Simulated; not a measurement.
# ScAl: a two-dimensional strain map, part 3 of 3

The task, for ScAl: map the energy over biaxial and axial strain.

DFT PBEsol, scalar-relativistic, plane waves, PAW. The steps go on from the part before.

## Step 32: Changed: starting moments, xc rpbe, dr2_threshold 1.0e-05, spin_polarized true, ecutwfc left out

input.yaml reads:

```yaml
crystal:
  lattice:
    - [3.4546076942, 0.0, 0.0]
    - [0.0, 3.4546076942, 0.0]
    - [0.0, 0.0, 3.5388664185]
  atoms:
    - { symbol: Sc, position: [0.5, 0.5, 0.5], spin: 0.2 }
    - { symbol: Al, position: [0.0, 0.0, 0.0], spin: 0.2 }
kpoints:
  mp_grid: { grid: [14, 14, 14] }
hamiltonian:
  xc: rpbe
scf:
  occupations: { method: gaussian, width: 0.15 }
  convergence: { dr2_threshold: 1.0e-05 }
output:
  forces: true
  eigenvalues: true
  stress: true
magnetization:
  spin_polarized: true
```

On the command line:

```sh
dft run input.yaml --threads 1 --pin off --max-ram 2560MiB --backend cpu --events-out ev --progress --plain --runs-dir out
```

Log (excerpt; [...] marks lines left out):

```text
Warning: scf.convergence.dr2_threshold = 1e-5 eV is looser than this run's default, which is 1e-7 eV or tighter. The error in the forces grows as the threshold's square root, so leave the key out unless less accurate forces are enough
Warning: output.stress: scf.convergence.dr2_threshold = 1e-5 eV is looser than the 2e-10 eV advised for a printed stress (1e-10 eV for each atom of the cell: 2). What an SCF threshold leaves in a stress goes as its square root, and in the free energy as the threshold itself, and one [...]
Warning: RAYON_NUM_THREADS=1 ignored (pool sized by the plan → 1); use --threads N
[...]
Pseudopotentials: kind: paw
Pseudopotential: Sc, paw, valence charge 11, recommended cutoff 420 eV (normal), Sc.paw
Pseudopotential: Al, paw, valence charge 3, recommended cutoff 420 eV (normal), Al.paw
[...]
WARN: the starting moments were not kept: the SCF closed with an absolute magnetisation of 4.1e-6 μB, where they sum to 0.4 μB in size (2 sites). That is at most 0.1 of that sum. Measured as dr2_m measures the in/out step, that magnetisation stands 1.7e-12 eV from none, at or under the [...]
Spin contamination: 0.0000 ħ² per cell (⟨S²⟩ above its minimum at these occupations)
Per-site moments (μB) at R_I (Å): [(7.085061893117233e-7, 1.2442227484196795), (-4.2607110963211576e-7, 1.2442227484196795)]
Free energy (F): -2681.434453 eV
[...]
E sigma→0 (E₀):  -2681.429129 eV
Entropy (-TS):   -0.010646 eV (-5.323 meV/atom)
Fermi energy:    8.679390 eV
[...]
--- Forces (eV/Å), atoms counted from 1 ---
  atom   1  Sc     0.00000000     0.00000000     0.00000000
  atom   2  Al    -0.00000000    -0.00000000     0.00000000
[...]
--- Stress (GPa, compression-positive) ---
       -3.815863       0.000000       0.000000
        0.000000      -3.815863       0.000000
        0.000000       0.000000      -4.087631
  P = ⅓ Tr σ = -3.9065 GPa (-39.065 kbar)
--- Band table (eV; the first three rows and the last of 576) ---
  k-point 0 ↑: bands = ["-41.2265", "-19.7517", "-19.7293", "-19.7293", "0.5730", "8.1168", "8.1690", "11.0637", "11.0637", "11.1685", "11.6528", "12.1795"]
[...]
```

It took 44 s on 1 thread of Intel Xeon at 2.50GHz (Skylake/Cascade Lake), shared host; peak memory 0.55 GiB.

| run | ending | energy change | pressure (GPa) | gap (eV) | force (eV/Å) | cycles | time |
| --- | --- | --- | --- | --- | --- | --- | --- |
| step 31 | converged | - | -7.7 | 0.00 | 0.00 | 6 | 14 s |
| variant | converged | not comparable | -3.9 | 0.00 | 0.00 | 10 | 44 s |

A change of functional puts the total energy on another scale; the pressure goes from -7.7 to -3.9 GPa. The spin polarisation changed too. Cost: 10 SCF cycles against 6, 44 s against 14 s.

## Step 33: Point p = 0.050, q = -0.025

input.yaml reads:

```yaml
crystal:
  lattice:
    - [3.5388664185, 0.0, 0.0]
    - [0.0, 3.5388664185, 0.0]
    - [0.0, 0.0, 3.2860902458]
  atoms:
    - { symbol: Sc, position: [0.5, 0.5, 0.5] }
    - { symbol: Al, position: [0.0, 0.0, 0.0] }
basis:
  ecutwfc: 420
kpoints:
  mp_grid: { grid: [14, 14, 14] }
hamiltonian:
  xc: pbesol
scf:
  occupations: { method: gaussian, width: 0.15 }
output:
  forces: true
  stress: true
  eigenvalues: true
```

On the command line:

```sh
dft run input.yaml --threads 1 --pin off --max-ram 2560MiB --backend cpu --events-out ev --progress --plain --runs-dir out
```

Log (excerpt; [...] marks lines left out):

```text
[...]
SCF converged after 6 iterations
Free energy (F): -2636.764159 eV
[...]
E sigma→0 (E₀):  -2636.758869 eV
Entropy (-TS):   -0.010580 eV (-5.290 meV/atom)
Fermi energy:    8.719660 eV
[...]
--- Forces (eV/Å), atoms counted from 1 ---
  atom   1  Sc     0.00000000     0.00000000     0.00000000
  atom   2  Al     0.00000000     0.00000000     0.00000000
[...]
--- Stress (GPa, compression-positive) ---
       -6.868869       0.000000       0.000000
        0.000000      -6.868869       0.000000
        0.000000       0.000000      -5.011803
  P = ⅓ Tr σ = -6.2498 GPa (-62.498 kbar)
--- Band table (eV; the first three rows and the last of 288) ---
  k-point 0: bands = ["-40.7072", "-19.4023", "-19.4023", "-19.3266", "0.5629", "8.0937", "8.2212", "11.0033", "11.3700", "11.3700", "11.6338"]
[...]
```

It took 14 s on 1 thread of Intel Xeon at 2.50GHz (Skylake/Cascade Lake), shared host; peak memory 0.43 GiB.

## Step 34: Variant: xc_grid 4

input.yaml: that of step 33 with these lines changed.

```diff
@@ -10,2 +10,3 @@
   ecutwfc: 420
+  xc_grid: 4
 kpoints:
@@ -18,3 +19,3 @@
   forces: true
+  eigenvalues: true
   stress: true
-  eigenvalues: true
```

On the command line:

```sh
dft run input.yaml --threads 1 --pin off --max-ram 2560MiB --backend cpu --events-out ev --progress --plain --runs-dir out
```

Log (excerpt; [...] marks lines left out):

```text
Warning: RAYON_NUM_THREADS=1 ignored (pool sized by the plan → 1); use --threads N
[...]
[... 4 set-up lines as earlier in the session ...]
[...]
Crystal: 2 atoms, lattice volume = 41.154 Å³
[...]
  atom   1  Sc     0.00000000    -0.00000000     0.00000000
  atom   2  Al     0.00000000     0.00000000     0.00000000
[...]
--- Stress (GPa, compression-positive) ---
       -6.868855       0.000000       0.000000
        0.000000      -6.868855       0.000000
        0.000000       0.000000      -5.011789
  P = ⅓ Tr σ = -6.2498 GPa (-62.498 kbar)
--- Band table (eV; the first three rows and the last of 288) ---
  k-point 0: bands = ["-40.7072", "-19.4022", "-19.4022", "-19.3266", "0.5629", "8.0938", "8.2212", "11.0033", "11.3700", "11.3700", "11.6338"]
[...]
```

Run time: 12 s. Hardware: 1 thread of Intel Xeon at 2.50GHz (Skylake/Cascade Lake), shared host; peak memory 0.47 GiB.

| run | ending | energy change | pressure (GPa) | gap (eV) | force (eV/Å) | cycles | time |
| --- | --- | --- | --- | --- | --- | --- | --- |
| step 33 | converged | 0 | -6.2 | 0.00 | 0.00 | 6 | 14 s |
| variant | converged | 0.0 meV/atom | -6.2 | 0.00 | 0.00 | 6 | 12 s |

Changing the numerical grids leaves the energy as it was (0.0 meV/atom).

## Step 35: At p = 0.050, q = 0.025

input.yaml: that of step 33 with these lines changed.

```diff
@@ -4,3 +4,3 @@
     - [0.0, 3.5388664185, 0.0]
-    - [0.0, 0.0, 3.2860902458]
+    - [0.0, 0.0, 3.4546076942]
   atoms:
```

On the command line:

```sh
dft run input.yaml --threads 1 --pin off --max-ram 2560MiB --backend cpu --events-out ev --progress --plain --runs-dir out
```

Log (excerpt; [...] marks lines left out):

```text
[...]
SCF converged after 6 iterations
Free energy (F): -2636.673312 eV
[...]
E sigma→0 (E₀):  -2636.667622 eV
Entropy (-TS):   -0.011381 eV (-5.690 meV/atom)
Fermi energy:    8.212997 eV
[...]
--- Forces (eV/Å), atoms counted from 1 ---
  atom   1  Sc     0.00000000    -0.00000000    -0.00000000
  atom   2  Al     0.00000000     0.00000000     0.00000000
[...]
--- Stress (GPa, compression-positive) ---
       -8.908291       0.000000       0.000000
        0.000000      -8.908291       0.000000
        0.000000       0.000000      -8.537764
  P = ⅓ Tr σ = -8.7848 GPa (-87.848 kbar)
--- Band table (eV; the first three rows and the last of 288) ---
  k-point 0: bands = ["-41.3799", "-20.0579", "-20.0579", "-20.0359", "0.2364", "7.6916", "7.7350", "10.4914", "10.5975", "10.5975", "11.2955"]
[...]
```

It took 13 s on 1 thread of Intel Xeon at 2.50GHz (Skylake/Cascade Lake), shared host; peak memory 0.43 GiB.

## Step 36: Changed: xc_grid 2, chi_scale 0.3

input.yaml: that of step 35 with these lines changed.

```diff
@@ -10,2 +10,3 @@
   ecutwfc: 420
+  xc_grid: 2
 kpoints:
@@ -16,5 +17,6 @@
   occupations: { method: gaussian, width: 0.15 }
+  initial_density: { chi_scale: 0.3 }
 output:
   forces: true
+  eigenvalues: true
   stress: true
-  eigenvalues: true
```

On the command line:

```sh
dft run input.yaml --threads 1 --pin off --max-ram 2560MiB --backend cpu --events-out ev --progress --plain --runs-dir out
```

Log (excerpt; [...] marks lines left out):

```text
Warning: RAYON_NUM_THREADS=1 ignored (pool sized by the plan → 1); use --threads N
[...]
[... 4 set-up lines as earlier in the session ...]
[...]
Crystal: 2 atoms, lattice volume = 43.264 Å³
[...]
  atom   1  Sc     0.00000000    -0.00000000    -0.00000000
  atom   2  Al     0.00000000     0.00000000     0.00000000
[...]
--- Stress (GPa, compression-positive) ---
       -8.908173       0.000000       0.000000
        0.000000      -8.908173       0.000000
        0.000000       0.000000      -8.537309
  P = ⅓ Tr σ = -8.7846 GPa (-87.846 kbar)
--- Band table (eV; the first three rows and the last of 288) ---
  k-point 0: bands = ["-41.3797", "-20.0577", "-20.0577", "-20.0357", "0.2364", "7.6916", "7.7351", "10.4915", "10.5977", "10.5977", "11.2954"]
[...]
```

Run time: 16 s. Hardware: 1 thread of Intel Xeon at 2.50GHz (Skylake/Cascade Lake), shared host; peak memory 0.42 GiB.

| run | ending | energy change | pressure (GPa) | gap (eV) | force (eV/Å) | cycles | time |
| --- | --- | --- | --- | --- | --- | --- | --- |
| step 35 | converged | 0 | -8.8 | 0.00 | 0.00 | 6 | 13 s |
| variant | converged | 0.0 meV/atom | -8.8 | 0.00 | 0.00 | 7 | 16 s |

The changed start doesn't alter the result here (within 0.5 meV/atom). Cost: 7 SCF cycles against 6.

## Step 37: Point p = -0.025, q = -0.025

input.yaml: that of step 35 with these lines changed.

```diff
@@ -2,5 +2,5 @@
   lattice:
-    - [3.5388664185, 0.0, 0.0]
-    - [0.0, 3.5388664185, 0.0]
-    - [0.0, 0.0, 3.4546076942]
+    - [3.2860902458, 0.0, 0.0]
+    - [0.0, 3.2860902458, 0.0]
+    - [0.0, 0.0, 3.2860902458]
   atoms:
```

On the command line:

```sh
dft run input.yaml --threads 1 --pin off --max-ram 2560MiB --backend cpu --events-out ev --progress --plain --runs-dir out
```

Log (excerpt; [...] marks lines left out):

```text
[...]
SCF converged after 6 iterations
Free energy (F): -2636.827281 eV
[...]
E sigma→0 (E₀):  -2636.823301 eV
Entropy (-TS):   -0.007961 eV (-3.981 meV/atom)
Fermi energy:    10.427363 eV
[...]
--- Forces (eV/Å), atoms counted from 1 ---
  atom   1  Sc     0.00000000    -0.00000000    -0.00000000
  atom   2  Al    -0.00000000    -0.00000000    -0.00000000
[...]
--- Stress (GPa, compression-positive) ---
        4.801240       0.000000       0.000000
        0.000000       4.801240       0.000000
        0.000000       0.000000       4.801240
  P = ⅓ Tr σ = 4.8012 GPa (48.012 kbar)
--- Band table (eV; the first three rows and the last of 120) ---
  k-point 0: bands = ["-38.5843", "-17.2594", "-17.2594", "-17.2594", "1.6830", "9.6185", "9.6185", "13.3660", "13.3660", "13.3660", "14.4834"]
[...]
```

It took 5.8 s on 1 thread of Intel Xeon at 2.50GHz (Skylake/Cascade Lake), shared host; peak memory 0.36 GiB.

## Step 38: Point p = -0.025, q = 0.025

input.yaml: that of step 37 with these lines changed.

```diff
@@ -4,3 +4,3 @@
     - [0.0, 3.2860902458, 0.0]
-    - [0.0, 0.0, 3.2860902458]
+    - [0.0, 0.0, 3.4546076942]
   atoms:
```

On the command line:

```sh
dft run input.yaml --threads 1 --pin off --max-ram 2560MiB --backend cpu --events-out ev --progress --plain --runs-dir out
```

Log (excerpt; [...] marks lines left out):

```text
[...]
SCF converged after 6 iterations
Free energy (F): -2636.851102 eV
[...]
E sigma→0 (E₀):  -2636.846894 eV
Entropy (-TS):   -0.008415 eV (-4.207 meV/atom)
Fermi energy:    9.829346 eV
[...]
--- Forces (eV/Å), atoms counted from 1 ---
  atom   1  Sc     0.00000000    -0.00000000    -0.00000000
  atom   2  Al    -0.00000000     0.00000000     0.00000000
[...]
--- Stress (GPa, compression-positive) ---
        0.614535       0.000000       0.000000
        0.000000       0.614535       0.000000
        0.000000       0.000000      -0.291382
  P = ⅓ Tr σ = 0.3126 GPa (3.126 kbar)
--- Band table (eV; the first three rows and the last of 288) ---
  k-point 0: bands = ["-39.3212", "-18.0357", "-17.9747", "-17.9747", "1.2797", "9.0398", "9.1829", "12.5460", "12.5460", "12.7983", "12.8989"]
[...]
```

It took 14 s on 1 thread of Intel Xeon at 2.50GHz (Skylake/Cascade Lake), shared host; peak memory 0.42 GiB.

## Step 39: Changed: mixing.algorithm msr1, mixing.beta 0.1

input.yaml: that of step 38 with these lines changed.

```diff
@@ -16,5 +16,6 @@
   occupations: { method: gaussian, width: 0.15 }
+  mixing: { algorithm: msr1, beta: 0.1 }
 output:
   forces: true
+  eigenvalues: true
   stress: true
-  eigenvalues: true
```

On the command line:

```sh
dft run input.yaml --threads 1 --pin off --max-ram 2560MiB --backend cpu --events-out ev --progress --plain --runs-dir out
```

Log (excerpt; [...] marks lines left out):

```text
Warning: RAYON_NUM_THREADS=1 ignored (pool sized by the plan → 1); use --threads N
[...]
[... 4 set-up lines as earlier in the session ...]
[...]
Crystal: 2 atoms, lattice volume = 37.304 Å³
[...]
  atom   1  Sc     0.00000000    -0.00000000    -0.00000000
  atom   2  Al    -0.00000000     0.00000000     0.00000000
[...]
--- Stress (GPa, compression-positive) ---
        0.614321       0.000000       0.000000
        0.000000       0.614321       0.000000
        0.000000       0.000000      -0.291051
  P = ⅓ Tr σ = 0.3125 GPa (3.125 kbar)
--- Band table (eV; the first three rows and the last of 288) ---
  k-point 0: bands = ["-39.3212", "-18.0357", "-17.9748", "-17.9748", "1.2797", "9.0398", "9.1829", "12.5460", "12.5460", "12.7983", "12.8988"]
[...]
```

Wall time 15 s (1 thread of Intel Xeon at 2.50GHz (Skylake/Cascade Lake), shared host); peak memory 0.41 GiB.

| run | ending | energy change | pressure (GPa) | gap (eV) | force (eV/Å) | cycles | time |
| --- | --- | --- | --- | --- | --- | --- | --- |
| step 38 | converged | 0 | 0.3 | 0.00 | 0.00 | 6 | 14 s |
| variant | converged | 0.0 meV/atom | 0.3 | 0.00 | 0.00 | 6 | 15 s |

Energy and cycle count are those of the reference, so the change (mixing) left the result and the number of cycles as they were.

## Step 40: At p = 0.025, q = -0.025

input.yaml: that of step 38 with these lines changed.

```diff
@@ -2,5 +2,5 @@
   lattice:
-    - [3.2860902458, 0.0, 0.0]
-    - [0.0, 3.2860902458, 0.0]
-    - [0.0, 0.0, 3.4546076942]
+    - [3.4546076942, 0.0, 0.0]
+    - [0.0, 3.4546076942, 0.0]
+    - [0.0, 0.0, 3.2860902458]
   atoms:
```

On the command line:

```sh
dft run input.yaml --threads 1 --pin off --max-ram 2560MiB --backend cpu --events-out ev --progress --plain --runs-dir out
```

Log (excerpt; [...] marks lines left out):

```text
[...]
SCF converged after 6 iterations
Free energy (F): -2636.829774 eV
[...]
E sigma→0 (E₀):  -2636.825090 eV
Entropy (-TS):   -0.009369 eV (-4.684 meV/atom)
Fermi energy:    9.260255 eV
[...]
--- Forces (eV/Å), atoms counted from 1 ---
  atom   1  Sc     0.00000000    -0.00000000     0.00000000
  atom   2  Al    -0.00000000     0.00000000     0.00000000
[...]
--- Stress (GPa, compression-positive) ---
       -3.854542       0.000000       0.000000
        0.000000      -3.854542       0.000000
        0.000000       0.000000      -2.517408
  P = ⅓ Tr σ = -3.4088 GPa (-34.088 kbar)
--- Band table (eV; the first three rows and the last of 288) ---
  k-point 0: bands = ["-40.0366", "-18.7288", "-18.7288", "-18.6723", "0.9046", "8.5707", "8.6766", "11.7371", "11.9967", "11.9967", "12.5084"]
[...]
```

Wall time 13 s (1 thread of Intel Xeon at 2.50GHz (Skylake/Cascade Lake), shared host); peak memory 0.42 GiB.

## Step 41: p = 0.025, q = 0.025

input.yaml: that of step 40 with these lines changed.

```diff
@@ -4,3 +4,3 @@
     - [0.0, 3.4546076942, 0.0]
-    - [0.0, 0.0, 3.2860902458]
+    - [0.0, 0.0, 3.4546076942]
   atoms:
@@ -20 +20,5 @@
   eigenvalues: true
+  write_density: true
+  write_potential: true
+  elf: true
+  volumetric_format: npy
```

On the command line:

```sh
dft run input.yaml --threads 1 --pin off --max-ram 2560MiB --backend cpu --events-out ev --progress --plain --runs-dir out
```

Log (excerpt; [...] marks lines left out):

```text
[...]
SCF converged after 7 iterations
Free energy (F): -2636.771620 eV
[...]
E sigma→0 (E₀):  -2636.766359 eV
Entropy (-TS):   -0.010521 eV (-5.261 meV/atom)
Fermi energy:    8.726944 eV
[...]
--- Forces (eV/Å), atoms counted from 1 ---
  atom   1  Sc     0.00000000    -0.00000000     0.00000000
  atom   2  Al    -0.00000000     0.00000000     0.00000000
[...]
--- Stress (GPa, compression-positive) ---
       -6.459187      -0.000000       0.000000
       -0.000000      -6.459187       0.000000
        0.000000       0.000000      -6.459187
  P = ⅓ Tr σ = -6.4592 GPa (-64.592 kbar)
--- Band table (eV; the first three rows and the last of 120) ---
  k-point 0: bands = ["-40.7310", "-19.4045", "-19.4045", "-19.4045", "0.5552", "8.1579", "8.1579", "11.2074", "11.2074", "11.2074", "12.1475"]
[...]
```

Wall time 8.4 s (1 thread of Intel Xeon at 2.50GHz (Skylake/Cascade Lake), shared host); peak memory 0.37 GiB.

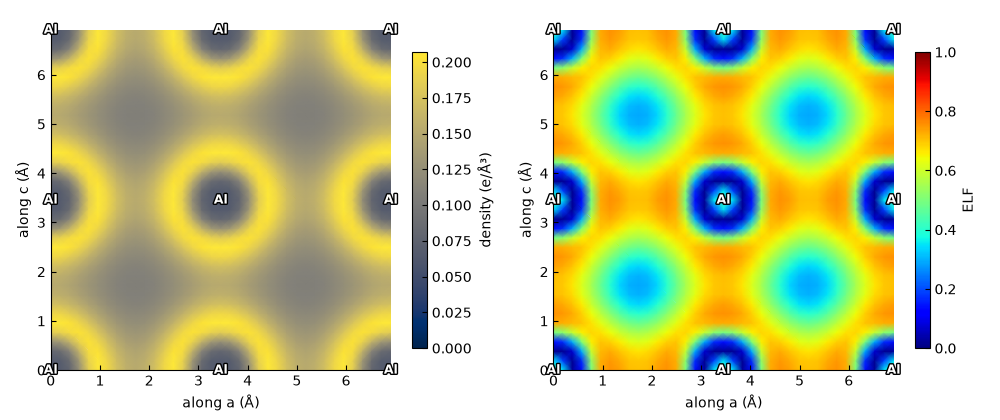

Density (left) and ELF (right) in a lattice plane of the grid's cell (edges 3.45 and 3.45 Å, at 0.000 of the third edge), which holds Al. Only atoms in the plane are labelled. Both are smooth fields of the valence electrons: close to the nuclei they are not physical.

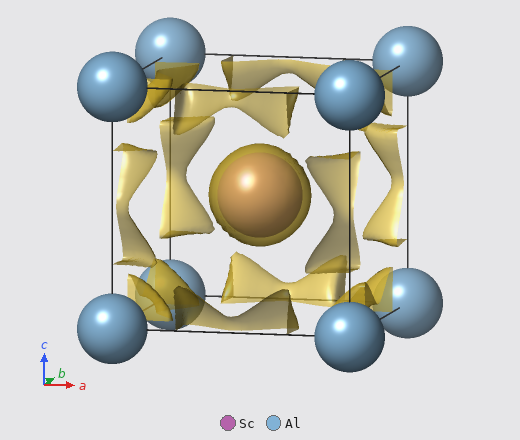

Surface of ELF = 0.69, drawn in one cell.

Outside the cores ELF peaks at 0.75 beside Al, off the lines to its neighbours, 1.2 Å from Al.

## Step 42: Variant: occupations.method methfessel_paxton, occupations.width 0.1, dr2_threshold 1.0e-11

input.yaml: that of step 41 with these lines changed.

```diff
@@ -15,10 +15,7 @@
 scf:
-  occupations: { method: gaussian, width: 0.15 }
+  occupations: { method: methfessel_paxton, width: 0.1 }
+  convergence: { dr2_threshold: 1.0e-11 }
 output:
   forces: true
+  eigenvalues: true
   stress: true
-  eigenvalues: true
-  write_density: true
-  write_potential: true
-  elf: true
-  volumetric_format: npy
```

On the command line:

```sh
dft run input.yaml --threads 1 --pin off --max-ram 2560MiB --backend cpu --events-out ev --progress --plain --runs-dir out
```

Log (excerpt; [...] marks lines left out):

```text
Warning: RAYON_NUM_THREADS=1 ignored (pool sized by the plan → 1); use --threads N
[...]
[... 4 set-up lines as earlier in the session ...]
[...]
Crystal: 2 atoms, lattice volume = 41.228 Å³
[...]
  atom   1  Sc     0.00000000     0.00000000     0.00000000
  atom   2  Al    -0.00000000     0.00000000    -0.00000000
[...]
--- Stress (GPa, compression-positive) ---
       -6.480721      -0.000000       0.000000
        0.000000      -6.480721       0.000000
        0.000000       0.000000      -6.480721
  P = ⅓ Tr σ = -6.4807 GPa (-64.807 kbar)
--- Band table (eV; the first three rows and the last of 120) ---
  k-point 0: bands = ["-40.7320", "-19.4055", "-19.4055", "-19.4055", "0.5554", "8.1574", "8.1574", "11.2066", "11.2066", "11.2066", "12.1477"]
[...]
```

Wall time 8.2 s (1 thread of Intel Xeon at 2.50GHz (Skylake/Cascade Lake), shared host); peak memory 0.37 GiB.

| run | ending | energy change | pressure (GPa) | gap (eV) | force (eV/Å) | cycles | time |
| --- | --- | --- | --- | --- | --- | --- | --- |
| step 41 | converged | 0 | -6.5 | 0.00 | 0.00 | 7 | 8.4 s |
| variant | converged | 0.0 meV/atom (σ→0) | -6.5 | 0.00 | 0.00 | 8 | 8.2 s |

Changing the smearing and convergence setting leaves the energy as it was (0.0 meV/atom).

## Step 43: All points together

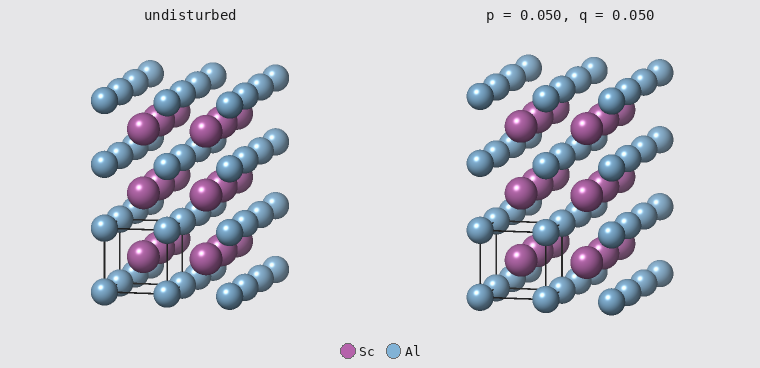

The undisturbed cell and the costliest point of the scan, at one scale, with neighbouring cells.

Energy above the undisturbed cell in meV/atom; points alike by symmetry are filled in, and a dash was not computed:

```csv
p \ q,-0.050,-0.025,0.000,0.025,0.050
-0.050,86.5,54.6,32.0,17.4,8.8
-0.025,29.7,11.4,1.9,-0.5,3.1
0.000,4.7,-1.8,0.0,8.4,22.1
0.025,6.4,10.2,21.6,39.2,61.8
0.050,30.3,43.0,62.8,88.4,118.6
```

Pressure in GPa:

```csv
p \ q,-0.050,-0.025,0.000,0.025,0.050
-0.050,13.8,10.6,7.7,5.2,2.9
-0.025,7.6,4.8,2.4,0.3,-1.5
0.000,2.5,0.2,-1.8,-3.5,-5.0
0.025,-1.5,-3.4,-5.0,-6.5,-7.7
0.050,-4.6,-6.2,-7.6,-8.8,-9.8
```

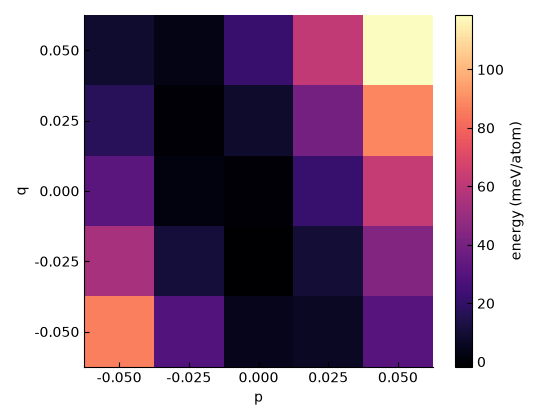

The energy map; blank cells were not computed.

## Step 44: Summary of results

This closing draws on all 3 parts.

| quantity | value |
| --- | --- |
| highest point | 118.6 meV/atom at (p, q) = (0.050, 0.050) |
| lowest point away from the origin | -1.8 meV/atom at (0.000, -0.025) |
| step 5, run with mp_grid.grid [18, 18, 18] (against step 4) | +0.2 meV/atom |
| step 7, run with ecutwfc 700 eV, accuracy medium (against step 6) | -0.6 meV/atom |
| step 9, run with occupations.method cold, occupations.width 0.001, scf.algorithm density_mixing (against step 8) | +0.1 meV/atom |
| step 14, run with dispersion d4 (against step 13) | -168.9 meV/atom; the pressure goes from -7.6 to -8.9 GPa |
| step 20, run with hubbard.sites [{species: Sc, l: d, u_eff: 6.0}], hubbard.double_counting fll, eigensolver.kind davidson (against step 19) | +2.32 eV/atom; the pressure goes from 2.4 to 11.7 GPa |
| step 22, run with xc_grid 1 (against step 21) | 0.0 meV/atom |

What this shows: Of the points run, the lowest is (0.000, -0.025), 1.8 meV/atom below the undisturbed cell, which was taken as given and not relaxed at this level. At |p| = |q| = 0.050, points where p and q have the same sign cost 102.6 meV/atom on average, those of opposite sign 19.5: stretching in the plane is cheaper with a contraction along z.
